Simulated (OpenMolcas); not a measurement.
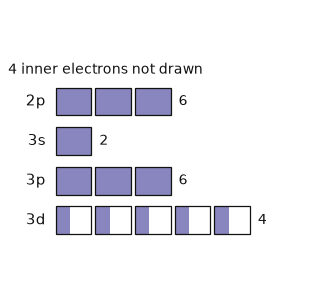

The outer shells of the leading configuration of the lowest level: a box for each of the 2l + 1 orbitals, shaded by the share of the shell that is filled, with the electron count at the right.

## Mn³⁺: multiconfigurational calculation (part 1 of 2)

System: Mn³⁺, among 8 point charges of −1.6 e at 2.37 Å, cube (Oh), whose field is part of the energies.
Method: state-averaged CASSCF, active space 4 electrons in the shell 3d, basis ANO-RCC-VDZP, DKH2 scalar Hamiltonian, spin-orbit coupling by RASSI with atomic mean-field integrals (OpenMolcas).

**Summary**

- outcome: converged
- energy of the lowest spin-free term: −1163.97933 hartree
- energy of the lowest spin-orbit level: −1163.98106 hartree
- largest spread among components of a term: 0.0 cm⁻¹
- hardware: 1 CPU thread, shared host
- wall time: 25 s

**Notes**

Without dynamic correlation the splittings between terms come out too large, often by 20 to 50 %. Caveats: point charges lack covalency, field too small at true ligand charges; small active space favours high spin, ground spin may be wrong.

**Input file**
```
&GATEWAY
Coord
1

Mn 0.0 0.0 0.0
Basis=ANO-RCC-VDZP
Group=XYZ
NoMove
AngMom=0.0 0.0 0.0
AMFI
XField
4 Angstrom 0
1.368320 1.368320 1.368320 -1.600000
1.368320 1.368320 -1.368320 -1.600000
1.368320 -1.368320 1.368320 -1.600000
1.368320 -1.368320 -1.368320 -1.600000
&SEWARD
&RASSCF
FileOrb=start.orb
Symmetry=1
Spin=5
nActEl=4 0 0
Inactive=3 6
Ras2=5 0
CIRoot=5 5 1
SDav=5
CIMx=300
Iter=120 100
PrWF=0.3
OrbListing=Nothing
MaxOrb=0
>>> COPY $Project.JobIph JOB001
&RASSCF
FileOrb=start.orb
Symmetry=1
Spin=3
nActEl=4 0 0
Inactive=3 6
Ras2=5 0
CIRoot=45 45 1
SDav=45
CIMx=300
Iter=120 100
PrWF=0.3
OrbListing=Nothing
MaxOrb=0
>>> COPY $Project.JobIph JOB002
&RASSCF
FileOrb=start.orb
Symmetry=1
Spin=1
nActEl=4 0 0
Inactive=3 6
Ras2=5 0
CIRoot=50 50 1
SDav=50
CIMx=300
Iter=120 100
PrWF=0.3
OrbListing=Nothing
MaxOrb=0
>>> COPY $Project.JobIph JOB003
&RASSI
NrOfJobIphs=3 5 45 50
1 2 3 4 5
1 2 3 4 5 6 7 8 9 10 11 12 13 14 15 16 17 18 19 20 21 22 23 24 25 26 27
28 29 30 31 32 33 34 35 36 37 38 39 40 41 42 43 44 45
1 2 3 4 5 6 7 8 9 10 11 12 13 14 15 16 17 18 19 20 21 22 23 24 25 26 27
28 29 30 31 32 33 34 35 36 37 38 39 40 41 42 43 44 45 46 47 48 49 50
IphNames
JOB001
JOB002
JOB003
EJob
SpinOrbit
DIPRint=1.0
SOCoupling=1000.0
Subsets=2
Property=9
'ANGMOM' 1 'ANGMOM' 2 'ANGMOM' 3 'MLTPL  1' 1 'MLTPL  1' 2 'MLTPL  1' 3
'AMFI' 1 'AMFI' 2 'AMFI' 3
SOProperty=3
'ANGMOM' 1 'ANGMOM' 2 'ANGMOM' 3
```

The file start.orb holds starting orbitals from an earlier step. A driver script formed the levels outside the program, from RASSI's spin-orbit matrix and the active-space energies, averaged over the components of each term or state.

**Log (extracts)**
```
--- SEWARD ---
Basis set label: MN.ANO-RCC...5S4P2D1F.

      Electronic valence basis set:
      ------------------
      Associated Effective Charge  25.000000 au
      Associated Actual Charge     25.000000 au
      Nuclear Model: Point charge

      Shell  nPrim  nBasis  Cartesian Spherical Contaminant
         s      21       5        X
         p      15       4        X
         d      10       2                 X
         f       6       1                 X
                  Relativistic Douglas-Kroll-Hess integrals:
                    - DKH order of Hamiltonian: 2
                    - DKH order of Properties : 0
                  Atomic mean-field integrals
--- RASSCF ---
Wave function specifications:
      -----------------------------

      Number of closed shell electrons          18
      Number of electrons in active shells       4
      Max number of holes in RAS1 space          0
      Max nr of electrons in RAS3 space          0
      Number of inactive orbitals                9
      Number of active orbitals                  5
      Number of secondary orbitals              20
      Spin quantum number                      2.0
      State symmetry                             1
Orbital specifications:
      -----------------------

      Symmetry species                           1   2
                                                ag  au
      Frozen orbitals                            0   0
      Inactive orbitals                          3   6
      Active orbitals                            5   0
      RAS1 orbitals                              0   0
      RAS2 orbitals                              5   0
      RAS3 orbitals                              0   0
      Secondary orbitals                         7  13
      Deleted orbitals                           0   0
      Number of basis functions                 15  19
      Number of CSFs                             5
      Number of root(s) required                 5
      Iter CI   SX   CI       RASSCF       Energy    max ROT     max BLB   max BLB  Level Ln srch  Step   QN
          iter iter root      energy       change     param      element    value   shift minimum  type update
 Nr of preliminary CI iterations:   1
      Total energies have been shifted. Add                -1000.00 au
        1   1    5    0  -163.79502624    0.00E+00  -1.76E-01*   5  11 2 -3.32E-01*  0.00   0.00    SX    NO
        2   1    5    0  -163.95016635   -1.55E-01*  6.20E-02    4  10 2  2.31E-01*  0.19   0.00    SX    NO
        3   1    5    0  -163.97180152   -2.16E-02* -3.48E-02    5  11 2 -7.79E-02*  0.05   0.00    SX    NO
        4   1    5    0  -163.97562800   -3.83E-03*  1.83E-02    6  12 2  4.60E-02*  0.12   0.00    SX    NO
        5   1    4    0  -163.97683401   -1.21E-03* -6.21E-03    4  10 2 -2.37E-02*  0.08   0.66    QN   YES
        6   1    4    0  -163.97728136   -4.47E-04* -9.63E-05    6  12 2 -4.15E-04*  0.10   1.02    QN   YES
        7   1    3    0  -163.97728148   -1.19E-07* -4.63E-07    6  12 2 -4.91E-06   0.10   1.01    QN   YES
        8   1    2    0  -163.97728148   -1.05E-11   6.64E-08    4   7 2 -3.73E-07   0.10   1.17    QN   YES
      Convergence after  8 iterations
        9   1    2    0  -163.97728148   -1.14E-12   6.64E-08    5   8 2 -8.75E-09   0.10   1.17    QN   YES
      Natural orbitals and occupation numbers for root  1
      sym 1:   1.000000   1.000000   1.000000  -0.000000   1.000000
      Natural orbitals and occupation numbers for root  2
      sym 1:   1.000000   1.000000   1.000000   1.000000   0.000000
      Natural orbitals and occupation numbers for root  3
      sym 1:   1.000000   0.000000   1.000000   1.000000   1.000000
::    RASSCF root number  1 Total energy:  -1163.97932716
::    RASSCF root number  2 Total energy:  -1163.97932716
::    RASSCF root number  3 Total energy:  -1163.97932716
::    RASSCF root number  4 Total energy:  -1163.97421296
::    RASSCF root number  5 Total energy:  -1163.97421296
--- RASSCF ---
Wave function specifications:
      -----------------------------

      Number of closed shell electrons          18
      Number of electrons in active shells       4
      Max number of holes in RAS1 space          0
      Max nr of electrons in RAS3 space          0
      Number of inactive orbitals                9
      Number of active orbitals                  5
      Number of secondary orbitals              20
      Spin quantum number                      1.0
      State symmetry                             1
Orbital specifications:
      -----------------------

      Symmetry species                           1   2
                                                ag  au
      Frozen orbitals                            0   0
      Inactive orbitals                          3   6
      Active orbitals                            5   0
      RAS1 orbitals                              0   0
      RAS2 orbitals                              5   0
      RAS3 orbitals                              0   0
      Secondary orbitals                         7  13
      Deleted orbitals                           0   0
      Number of basis functions                 15  19
      Number of CSFs                            45
      Number of root(s) required                45
      Iter CI   SX   CI       RASSCF       Energy    max ROT     max BLB   max BLB  Level Ln srch  Step   QN
          iter iter root      energy       change     param      element    value   shift minimum  type update
 Nr of preliminary CI iterations:   1
      Total energies have been shifted. Add                -1000.00 au
        1   1    3    0  -163.81293159    0.00E+00   1.73E-02    6  13 1 -1.80E-02*  0.09   0.00    SX    NO
        2   1    4    0  -163.81395711   -1.03E-03* -5.66E-03    6  10 2 -1.97E-02*  0.07   0.00    SX    NO
        3   1    4    0  -163.81410449   -1.47E-04* -3.70E-03    6  10 2  8.02E-03*  0.08   0.00    SX    NO
        4   1    4    0  -163.81414635   -4.19E-05*  1.93E-03    6  10 2 -4.79E-03*  0.08   0.00    SX    NO
        5   1    4    0  -163.81415868   -1.23E-05* -6.93E-04    6  10 2  2.57E-03*  0.08   0.65    QN   YES
        6   1    3    0  -163.81416402   -5.34E-06* -4.58E-06    6  13 1 -6.40E-06   0.08   1.00    QN   YES
        7   1    2    0  -163.81416402   -1.43E-10   2.82E-07    6  10 2 -1.03E-06   0.08   1.05    QN   YES
      Convergence after  7 iterations
        8   1    2    0  -163.81416402   -2.73E-12   2.82E-07    6  10 2 -1.23E-07   0.08   1.05    QN   YES
      Natural orbitals and occupation numbers for root  1
      sym 1:   1.465256   0.695778   0.980718   0.430581   0.427667
      Natural orbitals and occupation numbers for root  2
      sym 1:   1.466295   0.430144   0.427629   0.979599   0.696333
      Natural orbitals and occupation numbers for root  3
      sym 1:   0.976323   0.428524   1.469335   0.697949   0.427870
::    RASSCF root number  1 Total energy:  -1163.87462848
::    RASSCF root number  2 Total energy:  -1163.87462848
::    RASSCF root number  3 Total energy:  -1163.87462848
::    RASSCF root number  4 Total energy:  -1163.87268879
::    RASSCF root number  5 Total energy:  -1163.87268879
::    RASSCF root number  6 Total energy:  -1163.87268879
::    RASSCF root number  7 Total energy:  -1163.86936462
::    RASSCF root number  8 Total energy:  -1163.86936462
::    RASSCF root number  9 Total energy:  -1163.86936462
::    RASSCF root number 10 Total energy:  -1163.86862878
::    RASSCF root number 11 Total energy:  -1163.86862878
::    RASSCF root number 12 Total energy:  -1163.85934980
::    RASSCF root number 13 Total energy:  -1163.85934980
::    RASSCF root number 14 Total energy:  -1163.85934980
::    RASSCF root number 15 Total energy:  -1163.85481783
::    RASSCF root number 16 Total energy:  -1163.85481783
::    RASSCF root number 17 Total energy:  -1163.85481783
::    RASSCF root number 18 Total energy:  -1163.85380751
::    RASSCF root number 19 Total energy:  -1163.85380751
::    RASSCF root number 20 Total energy:  -1163.85380751
::    RASSCF root number 21 Total energy:  -1163.85248262
::    RASSCF root number 22 Total energy:  -1163.84555166
::    RASSCF root number 23 Total energy:  -1163.84555166
::    RASSCF root number 24 Total energy:  -1163.84555166
::    RASSCF root number 25 Total energy:  -1163.84236240
::    RASSCF root number 26 Total energy:  -1163.84236240
::    RASSCF root number 27 Total energy:  -1163.84009090
::    RASSCF root number 28 Total energy:  -1163.84009090
::    RASSCF root number 29 Total energy:  -1163.84009090
::    RASSCF root number 30 Total energy:  -1163.83929705
--- RASSCF ---
Wave function specifications:
      -----------------------------

      Number of closed shell electrons          18
      Number of electrons in active shells       4
      Max number of holes in RAS1 space          0
      Max nr of electrons in RAS3 space          0
      Number of inactive orbitals                9
      Number of active orbitals                  5
      Number of secondary orbitals              20
      Spin quantum number                      0.0
      State symmetry                             1
Orbital specifications:
      -----------------------

      Symmetry species                           1   2
                                                ag  au
      Frozen orbitals                            0   0
      Inactive orbitals                          3   6
      Active orbitals                            5   0
      RAS1 orbitals                              0   0
      RAS2 orbitals                              5   0
      RAS3 orbitals                              0   0
      Secondary orbitals                         7  13
      Deleted orbitals                           0   0
      Number of basis functions                 15  19
      Number of CSFs                            50
      Number of root(s) required                50
      Iter CI   SX   CI       RASSCF       Energy    max ROT     max BLB   max BLB  Level Ln srch  Step   QN
          iter iter root      energy       change     param      element    value   shift minimum  type update
 Nr of preliminary CI iterations:   1
      Total energies have been shifted. Add                -1000.00 au
        1   1    3    0  -163.73322371    0.00E+00  -7.30E-03    5  12 1 -8.11E-03*  0.08   0.00    SX    NO
        2   1    4    0  -163.73347941   -2.56E-04*  2.47E-03    4  11 2 -9.97E-03*  0.07   0.00    SX    NO
        3   1    4    0  -163.73351799   -3.86E-05* -1.61E-03    4  11 2  4.16E-03*  0.07   0.00    SX    NO
        4   1    4    0  -163.73352922   -1.12E-05*  8.61E-04    4  11 2 -2.52E-03*  0.07   0.00    SX    NO
        5   1    4    0  -163.73353265   -3.43E-06*  3.11E-04    4  11 2  1.37E-03*  0.07   0.64    QN   YES
        6   1    2    0  -163.73353419   -1.55E-06*  1.34E-06    5  12 1 -1.85E-06   0.07   1.00    QN   YES
        7   1    2    0  -163.73353419   -1.43E-11  -1.11E-07    4  11 2 -4.30E-07   0.07   2.50    QN   YES
      Convergence after  7 iterations
        8   1    2    0  -163.73353419   -2.96E-12  -1.11E-07    3   9 1  3.00E-08   0.07   2.50    QN   YES
      Natural orbitals and occupation numbers for root  1
      sym 1:   1.694374   0.203751   0.203751   1.694374   0.203751
      Natural orbitals and occupation numbers for root  2
      sym 1:   1.686553   0.182636   0.965944   1.015838   0.149029
      Natural orbitals and occupation numbers for root  3
      sym 1:   1.697041   1.005180   0.167641   0.153255   0.976882
::    RASSCF root number  1 Total energy:  -1163.82558091
::    RASSCF root number  2 Total energy:  -1163.82280462
::    RASSCF root number  3 Total energy:  -1163.82280462
::    RASSCF root number  4 Total energy:  -1163.82280462
::    RASSCF root number  5 Total energy:  -1163.82012849
::    RASSCF root number  6 Total energy:  -1163.82012849
::    RASSCF root number  7 Total energy:  -1163.82012849
::    RASSCF root number  8 Total energy:  -1163.81556865
::    RASSCF root number  9 Total energy:  -1163.81541663
::    RASSCF root number 10 Total energy:  -1163.81541663
::    RASSCF root number 11 Total energy:  -1163.81482002
::    RASSCF root number 12 Total energy:  -1163.81482002
::    RASSCF root number 13 Total energy:  -1163.81482002
::    RASSCF root number 14 Total energy:  -1163.81175533
::    RASSCF root number 15 Total energy:  -1163.81008269
::    RASSCF root number 16 Total energy:  -1163.81008269
::    RASSCF root number 17 Total energy:  -1163.81008269
::    RASSCF root number 18 Total energy:  -1163.80855444
::    RASSCF root number 19 Total energy:  -1163.80855444
::    RASSCF root number 20 Total energy:  -1163.80391703
::    RASSCF root number 21 Total energy:  -1163.80391703
::    RASSCF root number 22 Total energy:  -1163.80391703
::    RASSCF root number 23 Total energy:  -1163.78071564
::    RASSCF root number 24 Total energy:  -1163.77041003
::    RASSCF root number 25 Total energy:  -1163.77041003
::    RASSCF root number 26 Total energy:  -1163.77041003
::    RASSCF root number 27 Total energy:  -1163.76369558
::    RASSCF root number 28 Total energy:  -1163.76369558
::    RASSCF root number 29 Total energy:  -1163.73584051
::    RASSCF root number 30 Total energy:  -1163.73478211
```

(Continued in part 2.)
